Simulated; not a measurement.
System: BiClO, space group P4/nmm (No. 129).

Starting cell:
```
CELL_PARAMETERS angstrom
3.88709 0.00000 0.00000
0.00000 3.88709 0.00000
0.00000 0.00000 7.37179
ATOMIC_POSITIONS crystal
Bi 0.50000 0.00000 0.32993
Bi 0.00000 0.50000 0.67007
Cl 0.00000 0.50000 0.14913
Cl 0.50000 0.00000 0.85087
O 0.00000 0.00000 0.50000
O 0.50000 0.50000 0.50000
```

Computed with an electronic-structure code: Born effective charges by linear response at the zone centre, in units of the proton charge, Cartesian axes of the given cell; DFT, r2SCAN, plane waves, PAW. Level: r2SCAN, no spin polarisation.

```tsv
setting	value
periodic directions	3
potentials	PAW
wave cutoff	500 eV
k mesh	6×6×4
```

Predict the mean Born effective charge of each atom. The cases: Bi 1; Bi 2; Cl 1; Cl 2; O 1; O 2.

Bi 1 and Bi 2 share the largest size, 4.79 e, and the charges add up to 0.00 e. Bi 1 and Bi 2 are equally anisotropic; for Bi 1: its diagonal components run from 3.54 to 5.41 e.

| atom | mean Born effective charge (e) | Born charge xx (e) | Born charge zz (e) |
| --- | --- | --- | --- |
| Bi 1 | 4.79 | 5.412 | 3.539 |
| Bi 2 | 4.79 | 5.412 | 3.539 |
| Cl 1 | −1.86 | −2.081 | −1.422 |
| Cl 2 | −1.86 | −2.081 | −1.422 |
| O 1 | −2.93 | −3.331 | −2.118 |
| O 2 | −2.93 | −3.331 | −2.118 |

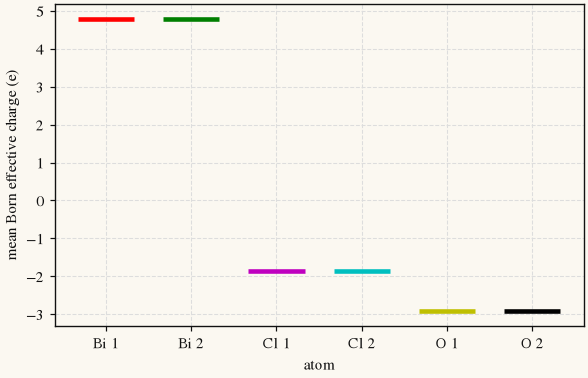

Keep in mind: empty bands loosely converged; reference bands not vouched for.
